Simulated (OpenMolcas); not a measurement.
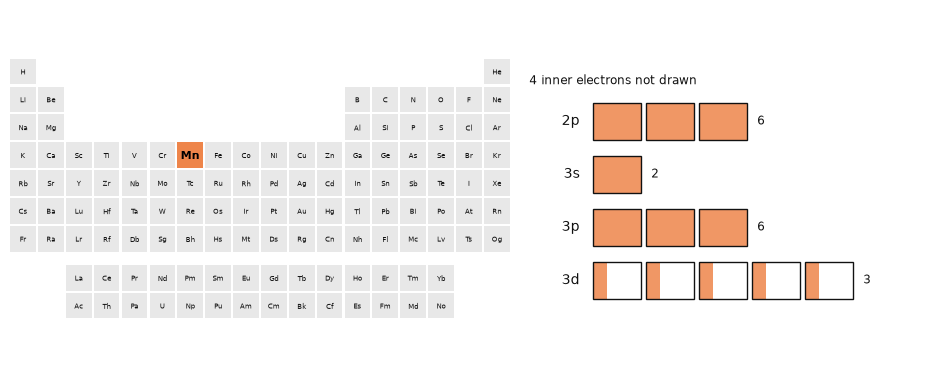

Fig. 1: Left, the place of manganese in the periodic table; right, the outer shells of the leading configuration of the lowest level: a box for each of the 2l + 1 orbitals, shaded by the share of the shell that is filled, with the electron count at the right.

# Mn⁴⁺: multiconfigurational calculation (part 1 of 2)

System: Mn⁴⁺, among 6 point charges of −1.5 e at 1.81 Å, trigonal prism (D3h), axial distortion 0.92, whose field is part of the energies.
Method: state-averaged CASSCF, active space 3 electrons in the shell 3d, basis ANO-RCC-VDZP, DKH2 scalar Hamiltonian, spin-orbit coupling by RASSI with atomic mean-field integrals (OpenMolcas).

### Input file
```
&GATEWAY
Coord
1

Mn 0.0 0.0 0.0
Basis=ANO-RCC-VDZP
Group=NoSym
NoMove
AngMom=0.0 0.0 0.0
AMFI
XField
6 Angstrom 0
1.283700 0.000000 1.276015 -1.500000
-0.641850 1.111716 1.276015 -1.500000
-0.641850 -1.111716 1.276015 -1.500000
1.283700 0.000000 -1.276015 -1.500000
-0.641850 1.111716 -1.276015 -1.500000
-0.641850 -1.111716 -1.276015 -1.500000
&SEWARD
&RASSCF
FileOrb=start.orb
Symmetry=1
Spin=4
nActEl=3 0 0
Inactive=9
Ras2=5
CIRoot=10 10 1
SDav=10
CIMx=300
Iter=120 100
PrWF=0.3
OrbListing=Nothing
MaxOrb=0
>>> COPY $Project.JobIph JOB001
&RASSCF
FileOrb=start.orb
Symmetry=1
Spin=2
nActEl=3 0 0
Inactive=9
Ras2=5
CIRoot=40 40 1
SDav=40
CIMx=300
Iter=120 100
PrWF=0.3
OrbListing=Nothing
MaxOrb=0
>>> COPY $Project.JobIph JOB002
&RASSI
NrOfJobIphs=2 10 40
1 2 3 4 5 6 7 8 9 10
1 2 3 4 5 6 7 8 9 10 11 12 13 14 15 16 17 18 19 20 21 22 23 24 25 26 27
28 29 30 31 32 33 34 35 36 37 38 39 40
IphNames
JOB001
JOB002
EJob
SpinOrbit
DIPRint=1.0
SOCoupling=1000.0
Subsets=2
Property=9
'ANGMOM' 1 'ANGMOM' 2 'ANGMOM' 3 'MLTPL  1' 1 'MLTPL  1' 2 'MLTPL  1' 3
'AMFI' 1 'AMFI' 2 'AMFI' 3
SOProperty=3
'ANGMOM' 1 'ANGMOM' 2 'ANGMOM' 3
```

The file start.orb holds starting orbitals from an earlier step. A driver script formed the levels outside the program, from RASSI's spin-orbit matrix and the active-space energies, averaged over the components of each term or state.

Hardware: 1 CPU thread, shared host.

Run as:
```bash
OMP_NUM_THREADS=1 MOLCAS_MEM=1689 MOLCAS_PROJECT=a pymolcas a.inp > a.log  # once for each step of the input, in one work folder
```

### The program's output (extracts)
```
--- SEWARD ---
Basis set label: MN.ANO-RCC...5S4P2D1F.

      Electronic valence basis set:
      ------------------
      Associated Effective Charge  25.000000 au
      Associated Actual Charge     25.000000 au
      Nuclear Model: Point charge

      Shell  nPrim  nBasis  Cartesian Spherical Contaminant
         s      21       5        X
         p      15       4        X
         d      10       2                 X
         f       6       1                 X
                  Relativistic Douglas-Kroll-Hess integrals:
                    - DKH order of Hamiltonian: 2
                    - DKH order of Properties : 0
                  Atomic mean-field integrals
--- RASSCF ---
Wave function specifications:
      -----------------------------

      Number of closed shell electrons          18
      Number of electrons in active shells       3
      Max number of holes in RAS1 space          0
      Max nr of electrons in RAS3 space          0
      Number of inactive orbitals                9
      Number of active orbitals                  5
      Number of secondary orbitals              20
      Spin quantum number                      1.5
      State symmetry                             1
Orbital specifications:
      -----------------------

      Symmetry species                           1
                                                 a
      Frozen orbitals                            0
      Inactive orbitals                          9
      Active orbitals                            5
      RAS1 orbitals                              0
      RAS2 orbitals                              5
      RAS3 orbitals                              0
      Secondary orbitals                        20
      Deleted orbitals                           0
      Number of basis functions                 34
      Number of CSFs                            10
      Number of root(s) required                10
      Iter CI   SX   CI       RASSCF       Energy    max ROT     max BLB   max BLB  Level Ln srch  Step   QN
          iter iter root      energy       change     param      element    value   shift minimum  type update
 Nr of preliminary CI iterations:   1
      Total energies have been shifted. Add                -1000.00 au
        1   1    7    0  -163.64767524    0.00E+00  -2.40E-01*   9  22 1 -6.17E-01*  0.00   0.00    SX    NO
        2   1    8    0  -164.03829867   -3.91E-01* -4.44E-02    8  21 1  2.12E-01*  0.01   0.00    SX    NO
        3   1    7    0  -164.05148122   -1.32E-02* -2.93E-02    9  22 1 -4.58E-02*  0.00   0.00    SX    NO
        4   1    7    0  -164.05345891   -1.98E-03*  1.64E-02    8  21 1  2.47E-02*  0.00   0.00    SX    NO
        5   1    6    0  -164.05386065   -4.02E-04*  9.06E-03    9  22 1 -1.14E-02*  0.00   0.65    QN   YES
        6   1    6    0  -164.05403618   -1.76E-04*  3.22E-03    9  22 1 -1.12E-03*  0.00   0.99    QN   YES
        7   1    6    0  -164.05403731   -1.13E-06*  1.47E-03    9  22 1  1.02E-03*  0.00   0.54    LS   YES
        8   1    5    0  -164.05404014   -2.83E-06* -1.29E-04    8  21 1  6.52E-05   0.00   1.00    QN   YES
        9   1    4    0  -164.05404015   -1.04E-08* -4.25E-05   10  18 1  2.68E-05   0.00   0.71    QN   YES
       10   1    3    0  -164.05404015   -2.78E-09   1.75E-06    7  14 1  4.85E-06   0.00   1.01    QN   YES
      Convergence after 10 iterations
       11   1    3    0  -164.05404015   -1.86E-11   1.75E-06    8  10 1 -1.29E-06   0.00   1.01    QN   YES
      Natural orbitals and occupation numbers for root  1
      sym 1:   1.000000   0.078456   0.921544   0.078456   0.921544
      Natural orbitals and occupation numbers for root  2
      sym 1:   0.775860   0.224140   0.224140   0.775860   1.000000
      Natural orbitals and occupation numbers for root  3
      sym 1:   0.775860   0.224140   0.775860   0.224140   1.000000
::    RASSCF root number  1 Total energy:  -1164.09878424
::    RASSCF root number  2 Total energy:  -1164.08953569
::    RASSCF root number  3 Total energy:  -1164.08953568
::    RASSCF root number  4 Total energy:  -1164.07633373
::    RASSCF root number  5 Total energy:  -1164.07632217
::    RASSCF root number  6 Total energy:  -1164.07382399
::    RASSCF root number  7 Total energy:  -1164.07382399
::    RASSCF root number  8 Total energy:  -1163.99951944
::    RASSCF root number  9 Total energy:  -1163.99951942
::    RASSCF root number 10 Total energy:  -1163.96320315
--- RASSCF ---
Wave function specifications:
      -----------------------------

      Number of closed shell electrons          18
      Number of electrons in active shells       3
      Max number of holes in RAS1 space          0
      Max nr of electrons in RAS3 space          0
      Number of inactive orbitals                9
      Number of active orbitals                  5
      Number of secondary orbitals              20
      Spin quantum number                      0.5
      State symmetry                             1
Orbital specifications:
      -----------------------

      Symmetry species                           1
                                                 a
      Frozen orbitals                            0
      Inactive orbitals                          9
      Active orbitals                            5
      RAS1 orbitals                              0
      RAS2 orbitals                              5
      RAS3 orbitals                              0
      Secondary orbitals                        20
      Deleted orbitals                           0
      Number of basis functions                 34
      Number of CSFs                            40
      Number of root(s) required                40
      Iter CI   SX   CI       RASSCF       Energy    max ROT     max BLB   max BLB  Level Ln srch  Step   QN
          iter iter root      energy       change     param      element    value   shift minimum  type update
 Nr of preliminary CI iterations:   1
      Total energies have been shifted. Add                -1000.00 au
        1   1    7    0  -163.92075250    0.00E+00  -1.65E-02   14  27 1 -1.24E-02*  0.00   0.00    SX    NO
        2   1    7    0  -163.92141818   -6.66E-04*  5.62E-03    9  22 1 -1.22E-02*  0.00   0.00    SX    NO
        3   1    6    0  -163.92150265   -8.45E-05* -2.82E-03    9  22 1  4.94E-03*  0.00   0.00    SX    NO
        4   1    6    0  -163.92152114   -1.85E-05* -1.68E-03    7  21 1 -2.39E-03*  0.00   0.00    SX    NO
        5   1    6    0  -163.92152568   -4.54E-06* -8.05E-04    7  21 1  1.15E-03*  0.00   0.64    QN   YES
        6   1    5    0  -163.92152788   -2.20E-06*  1.59E-04    9  22 1  9.58E-05   0.00   0.97    QN   YES
        7   1    5    0  -163.92152789   -1.65E-08*  5.56E-05    9  22 1 -7.77E-05   0.00   0.62    QN   YES
        8   1    3    0  -163.92152790   -1.06E-08*  2.00E-06   14  17 1  8.27E-07   0.00   1.00    QN   YES
        9   1    3    0  -163.92152790   -6.82E-13  -5.82E-07   14  17 1 -3.42E-07   0.00   0.49    QN   YES
      Convergence after  9 iterations
       10   1    3    0  -163.92152790   -1.14E-12  -5.82E-07    8  14 1 -2.24E-08   0.00   0.49    QN   YES
      Natural orbitals and occupation numbers for root  1
      sym 1:   0.155846   0.844113   0.922056   0.155928   0.922057
      Natural orbitals and occupation numbers for root  2
      sym 1:   0.155928   0.844113   0.922056   0.155846   0.922056
      Natural orbitals and occupation numbers for root  3
      sym 1:   0.500000   0.508451   0.745774   0.500000   0.745775
::    RASSCF root number  1 Total energy:  -1164.00350404
::    RASSCF root number  2 Total energy:  -1164.00350404
::    RASSCF root number  3 Total energy:  -1163.99510956
::    RASSCF root number  4 Total energy:  -1163.99507360
::    RASSCF root number  5 Total energy:  -1163.99045096
::    RASSCF root number  6 Total energy:  -1163.99045096
::    RASSCF root number  7 Total energy:  -1163.98925050
::    RASSCF root number  8 Total energy:  -1163.98619648
::    RASSCF root number  9 Total energy:  -1163.98619647
::    RASSCF root number 10 Total energy:  -1163.98145187
::    RASSCF root number 11 Total energy:  -1163.98145187
::    RASSCF root number 12 Total energy:  -1163.97286272
::    RASSCF root number 13 Total energy:  -1163.96767961
::    RASSCF root number 14 Total energy:  -1163.96767960
::    RASSCF root number 15 Total energy:  -1163.96135753
::    RASSCF root number 16 Total energy:  -1163.96135753
::    RASSCF root number 17 Total energy:  -1163.95769347
::    RASSCF root number 18 Total energy:  -1163.95769086
::    RASSCF root number 19 Total energy:  -1163.95309395
::    RASSCF root number 20 Total energy:  -1163.95229723
::    RASSCF root number 21 Total energy:  -1163.95229723
::    RASSCF root number 22 Total energy:  -1163.94844524
::    RASSCF root number 23 Total energy:  -1163.94844522
::    RASSCF root number 24 Total energy:  -1163.94173409
::    RASSCF root number 25 Total energy:  -1163.94139260
::    RASSCF root number 26 Total energy:  -1163.94139260
::    RASSCF root number 27 Total energy:  -1163.93912760
::    RASSCF root number 28 Total energy:  -1163.93912759
::    RASSCF root number 29 Total energy:  -1163.87626362
::    RASSCF root number 30 Total energy:  -1163.87623718
```

(Continued in part 2.) Outcome of the run: converged.

Run time: the OpenMolcas run behind this took 17 s of wall time on one thread (processor not recorded).
